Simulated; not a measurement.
**Field-gradient calculation of ZnS (part 1 of 2)**

ZnS (R3m, 24 atoms in the cell), computed with DFT, r2SCAN, plane-wave PAW, default files, scalar-relativistic, frozen cores, no spin polarisation.

The structure derives from a Materials Project entry. It belongs to a series of runs on one base structure; here: functional r2SCAN.

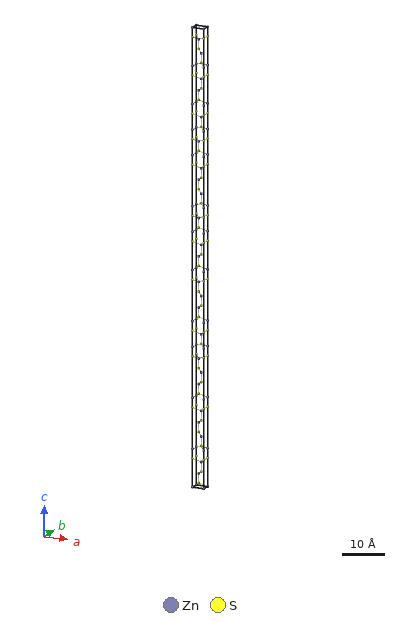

The structure as given in the input (ball-and-stick view of the cell 3 times as large as that of the calculation, set on its symmetry axes, seen slightly off an axis). Near neighbours in the crystal (not all of them lie inside the picture): Zn has 4 S at 2.36 Å; S has 4 Zn at 2.36 Å.

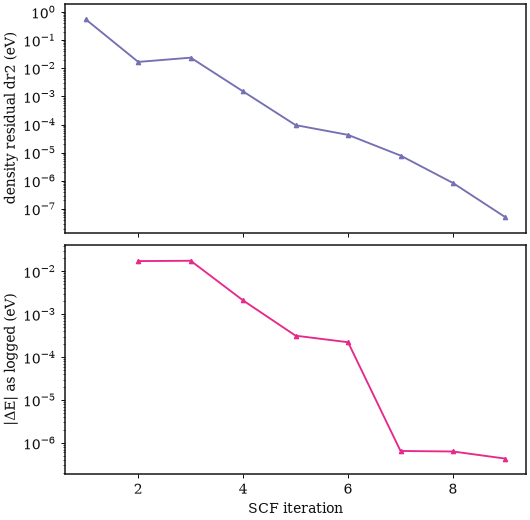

Convergence of the self-consistent field: density residual dr2 and size of the energy change against the SCF iteration. The residual falls almost steadily, with no more than small rises.

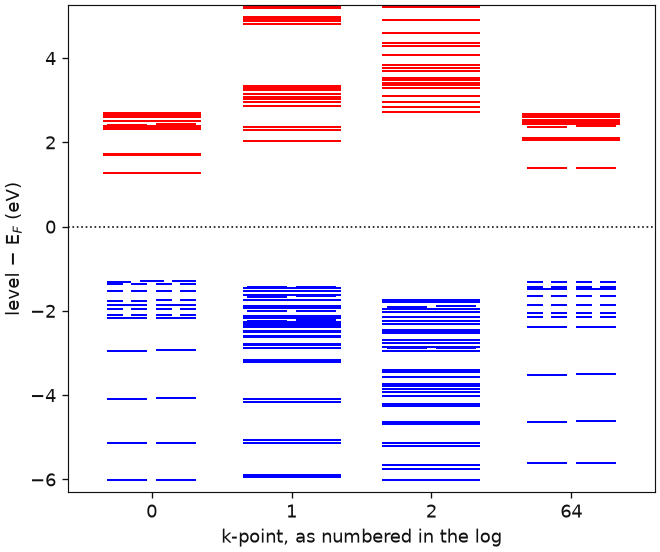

Kohn–Sham levels near the Fermi level (dotted) at the few k-points that the log prints; levels within 0.02 eV of each other stand side by side. Among these points the highest filled and lowest empty levels are 2.56 eV apart, which is the gap on the mesh.

The input that produced these results follows, with the program's output.

### Input file
```yaml
crystal:
  lattice:
    - [1.9291837913, 1.1138147812, 37.7723585264]
    - [-1.9291837913, 1.1138147812, 37.7723585264]
    - [0.0, -2.2276295624, 37.7723585264]
  atoms:
    - { symbol: Zn, position: [0.91666428, 0.91666428, 0.91666428] }
    - { symbol: Zn, position: [0.47221368, 0.47221368, 0.47221368] }
    - { symbol: Zn, position: [0.83332631, 0.83332631, 0.83332631] }
    - { symbol: Zn, position: [0.61111342, 0.61111342, 0.61111342] }
    - { symbol: Zn, position: [0.08333049, 0.08333049, 0.08333049] }
    - { symbol: Zn, position: [0.55554133, 0.55554133, 0.55554133] }
    - { symbol: Zn, position: [0.72220733, 0.72220733, 0.72220733] }
    - { symbol: Zn, position: [0.19444988, 0.19444988, 0.19444988] }
    - { symbol: Zn, position: [0.99999607, 0.99999607, 0.99999607] }
    - { symbol: Zn, position: [0.36111232, 0.36111232, 0.36111232] }
    - { symbol: Zn, position: [0.77777131, 0.77777131, 0.77777131] }
    - { symbol: Zn, position: [0.30554015, 0.30554015, 0.30554015] }
    - { symbol: S, position: [0.70139366, 0.70139366, 0.70139366] }
    - { symbol: S, position: [0.45137768, 0.45137768, 0.45137768] }
    - { symbol: S, position: [0.75696547, 0.75696547, 0.75696547] }
    - { symbol: S, position: [0.0624885, 0.0624885, 0.0624885] }
    - { symbol: S, position: [0.34030026, 0.34030026, 0.34030026] }
    - { symbol: S, position: [0.97915536, 0.97915536, 0.97915536] }
    - { symbol: S, position: [0.17362118, 0.17362118, 0.17362118] }
    - { symbol: S, position: [0.89582192, 0.89582192, 0.89582192] }
    - { symbol: S, position: [0.59029996, 0.59029996, 0.59029996] }
    - { symbol: S, position: [0.81251649, 0.81251649, 0.81251649] }
    - { symbol: S, position: [0.53473068, 0.53473068, 0.53473068] }
    - { symbol: S, position: [0.28472626, 0.28472626, 0.28472626] }
kpoints:
  mp_grid: { grid: [8, 8, 8] }
scf:
  occupations: { method: fermi_dirac, width: 0.02 }
hamiltonian:
  xc: r2scan
  pseudopotentials: { kind: paw, frozen_core: stored }
output:
  forces: true
  stress: true
  populations: true
  efg: { quadrupole_moments_barn: { Zn: 0.122, S: -0.0694 } }
```

Run as:
```bash
dft run input.yaml --threads 1 --pin off --max-ram 3072MiB --backend cpu --events-out ev --progress --plain --runs-dir out
```

### The program's output
```
basis.fft_grid_basis auto: the FFT boxes are laid along the combinations [[1, 0, -1], [0, 1, -1], [0, 0, 1]] of the cell's own vectors, 3.858, 3.858 and 37.838 Å long. The dense box has 30×30×288 points. Along the cell's own vectors, as sized, it would have 288×288×288, 92.16 times as many. Of the 6 symmetry operations that the crystal satisfies within crystal.symmetry.tolerance (time reversal apart; of a slab, those that keep its plane) the dense box along the cell's own vectors carries 6, and the one as laid loses 4 of those. basis.fft_grid_basis: typed keeps the cell's own vectors: state it where this run's energies or levels are differenced outside the engine with another run's, or held beside a run that keeps those vectors.
Engine: dft, x86_64-unknown-linux-gnu
Pseudopotentials: kind: paw
Pseudopotential: Zn, paw, valence charge 12, recommended cutoff 500 eV (meta_gga), Zn.paw
Pseudopotential: S, paw, valence charge 6, recommended cutoff 500 eV (meta_gga), S.paw
Functional definition: r2SCAN
  parameter k0 = 0.174
  parameter k1 = 0.065
  parameter a1 = 4.9479
  exchange = r2scan_x(k0 = k0, k1 = k1, a1 = a1)
  correlation = r2scan_c
Crystal: 24 atoms, lattice volume = 486.981 Å³
Basis set: ecut = 500 eV, 12233 PW (Γ), FFT grids on a1−a3, a2−a3, a3, exchange–correlation on 120×120×1152 points (64 copies of the dense FFT grid, shifted against one another)
Bands: 132, of which v1, the nominal top of the filled ones, is band 108 counted from 1 (107 counted from 0)
Symmetry: 6 space group operations
Space group: R3m (ITA 160), of the structure as read, at distance tolerance 7.9e-5 Å
k-points: 65 of 512 (time reversal used)
Non-local potential: Zn, projectors of the file, l = 0: 2, l = 1: 2, l = 2: 3, l = 3: 1
Non-local potential: S, projectors of the file, l = 0: 2, l = 1: 2, l = 2: 2
PAW form: soft (Blöchl's): semilocal exchange-correlation on the pseudo side does not see the compensation charge
PAW frozen core: Zn, as the file was generated: the input asks for it (`frozen_core: stored`)
PAW frozen core: S, as the file was generated: the input asks for it (`frozen_core: stored`)
PAW one-centre angular grid: Zn, 590 points (default); XC on 261 of its mesh's 2673 points in the sphere
PAW one-centre angular grid: S, 302 points (default); XC on 160 Gauss nodes
Initial density: superposition of atomic densities (neutral atoms: chi_scale 0, normalization atom), corrected by the library's trained network
Initial wavefunctions: pseudopotential atomic-orbital guess
Functional: x = r2scan, c = r2scan; τ floored in thin density (d = 2e-4 eV/Å³)
SCF iter   1: F=—  HF=-50801.238345 eV  |F-HF|=—  |Δ(HF+E_count)|=         —  Δρ=1.52e-2  dr2=5.46e-1  dr2_τ=7.67e-2  ethr=1.77e-3  ⟨swp⟩=17.3  Hψ=48568  notcnv=48  reapply=12
preconditioner: auto → Resta (q_TF=auto, 2.383 Å⁻¹)  ε∞=5.8  [insulator: Δε(μ)=2.549 eV  Ē_g=11.298 eV  σ=0.020 eV  W_gap=1.00  n_scr=136 (ndim 8)  ℏωp=24.7 eV  f_vac=0.036  D(μ)=0.00/eV (n_scr^D=0)  ε∞_Penn≈5.8]
iter 2 solved again at ethr=7.82e-6 eV; its pass at ethr=2.53e-4 eV (dr2=1.69e-2 eV) is discarded
SCF iter   2: F=—  HF=-50801.220991 eV  |F-HF|=—  |Δ(HF+E_count)|=   1.74e-2  Δρ=2.30e-3  dr2=1.68e-2  dr2_τ=2.74e-3  ethr=7.82e-6  ⟨swp⟩=3.1  Hψ=47073  notcnv=1  defer=58
SCF iter   3: F=—  HF=-50801.203272 eV  |F-HF|=—  |Δ(HF+E_count)|=   1.77e-2  Δρ=3.22e-3  dr2=2.38e-2  dr2_τ=1.35e-4  ethr=7.77e-6  ⟨swp⟩=4.7  Hψ=27714  notcnv=0  defer=35
SCF iter   4: F=—  HF=-50801.201172 eV  |F-HF|=—  |Δ(HF+E_count)|=   2.10e-3  Δρ=7.55e-4  dr2=1.50e-3  dr2_τ=2.65e-5  ethr=7.77e-6  ⟨swp⟩=3.1  Hψ=17338  notcnv=0  defer=19
SCF iter   5: F=—  HF=-50801.201489 eV  |F-HF|=—  |Δ(HF+E_count)|=   3.17e-4  Δρ=1.48e-4  dr2=9.54e-5  dr2_τ=1.72e-6  ethr=6.92e-7  ⟨swp⟩=4.3  Hψ=23561  notcnv=0  defer=24
SCF iter   6: F=—  HF=-50801.201266 eV  |F-HF|=—  |Δ(HF+E_count)|=   2.23e-4  Δρ=1.24e-4  dr2=4.29e-5  dr2_τ=8.88e-7  ethr=4.41e-8  ⟨swp⟩=4.0  Hψ=18134  notcnv=0  defer=10
SCF iter   7: F=—  HF=-50801.201266 eV  |F-HF|=—  |Δ(HF+E_count)|=   6.50e-7  Δρ=5.44e-5  dr2=7.90e-6  dr2_τ=5.67e-8  ethr=1.99e-8  ⟨swp⟩=3.3  Hψ=19554  notcnv=0  defer=8
SCF iter   8: F=—  HF=-50801.201266 eV  |F-HF|=—  |Δ(HF+E_count)|=   6.32e-7  Δρ=1.46e-5  dr2=8.36e-7  dr2_τ=1.23e-8  ethr=3.66e-9  ⟨swp⟩=4.1  Hψ=22457  notcnv=0  defer=8
SCF iter   9: F=-50801.201266 eV  HF=-50801.201266 eV  |F-HF|=1.14e-8  |Δ(HF+E_count)|=   4.31e-7  Δρ=3.20e-6  dr2=5.07e-8  dr2_τ=1.72e-9  ethr=3.87e-10  ⟨swp⟩=3.2  Hψ=20198  notcnv=0  defer=7
SCF 1 converged in 9 iterations: F = -50801.201266 eV  dr2 = 5.07e-8
  Residual-converged pass: ⟨swp⟩=3.0  Hψ=22826  notcnv=0  max |occ|·‖R‖ = 5.0e-6 eV (tolerance 6.7e-6 eV)  dr2=5.43e-8  dr2_τ=1.72e-9  dr2_onsite=2.67e-8  max |Δocc| = 0.0e0
  greatest PAW one-centre occupation: 0.983 electrons in one spin orbital (limit 2), on the Zn atom at site 8 (counted from 0), in its partial waves of l = 2
SCF converged after 9 iterations
Free energy (F): -50801.201266 eV
Harris-Foulkes:  -50801.201266 eV  (|F-HF|=1.14e-8)
Internal energy: -50801.201266 eV  (E = F + TS)
E sigma→0 (E₀):  -50801.201266 eV
Fermi energy:    6.441515 eV
--- Per-component energies (eV) ---
  E_band       = -90.843117
  E_kinetic    = 2840.659799
  E_local      = -24794.618245  (includes V_loc(G=0)·N_el)
  E_nonlocal   = 7761.220330
  E_hartree    = 10393.883256
  E_xc         = -2583.274765
  E_vxc        = -1770.016991  (∫ρ·V_xc dr)
  E_paw        = -29525.250388  (= ΣΔE_a)
  E_vpaw       = -5003.495877  (= ΣTr[D̂ρ^β])
  E_aug_tail   = -0.000634  (compensation charges beyond the density's cutoff)
  E_vtau       = 87.655608  (kinetic-family band-sum trace: ∫τ·v_τ [+ j·A + Jᵃ·Aᵃ] dr)
  E_ewald      = -14893.820618
  E_smearing   = -0.000000  (= −TS)
  E_closure    = 0.000000  (closes the sum)
  Σ components = -50801.201266   (vs F -50801.201266, Δ=0.00e0)
--- Forces (eV/Å), atoms counted from 1 ---
  atom   1  Zn     0.00000000     0.00000000     0.01075734
  atom   2  Zn     0.00000000    -0.00000000     0.01476574
  atom   3  Zn     0.00000000    -0.00000000     0.02464708
  atom   4  Zn     0.00000000     0.00000000     0.01575839
  atom   5  Zn     0.00000000     0.00000000     0.01048818
  atom   6  Zn     0.00000000    -0.00000000     0.01238048
  atom   7  Zn     0.00000000    -0.00000000     0.01079154
  atom   8  Zn     0.00000000    -0.00000000     0.00708741
  atom   9  Zn     0.00000000    -0.00000000     0.01246215
  atom  10  Zn     0.00000000    -0.00000000     0.01730225
  atom  11  Zn     0.00000000     0.00000000     0.01187143
  atom  12  Zn     0.00000000     0.00000000     0.01102661
  atom  13  S      0.00000000     0.00000000    -0.01431426
  atom  14  S      0.00000000    -0.00000000    -0.01925280
  atom  15  S      0.00000000    -0.00000000    -0.00743162
  atom  16  S      0.00000000     0.00000000    -0.01960725
  atom  17  S      0.00000000     0.00000000    -0.00600299
  atom  18  S      0.00000000    -0.00000000    -0.02070070
  atom  19  S      0.00000000     0.00000000    -0.01336936
  atom  20  S      0.00000000     0.00000000    -0.01877691
  atom  21  S      0.00000000    -0.00000000    -0.00446519
  atom  22  S      0.00000000     0.00000000    -0.00476635
  atom  23  S      0.00000000     0.00000000    -0.01742006
  atom  24  S      0.00000000    -0.00000000    -0.01326128
  max |Σ_I F_I| component: 3.02e-5 eV/Å
--- Stress (GPa, compression-positive) ---
       -2.742527       0.000000       0.000000
        0.000000      -2.742527       0.000000
        0.000000       0.000000      -2.459196
  P = ⅓ Tr σ = -2.6481 GPa (-26.481 kbar)
```

The run behind this (24 atoms in its input) took 22 min of wall time on one thread of Intel Xeon Platinum 8259CL (Skylake/Cascade Lake), with a peak memory of 2.9 GiB. The host was shared, so the time is rough. The program was a development build.
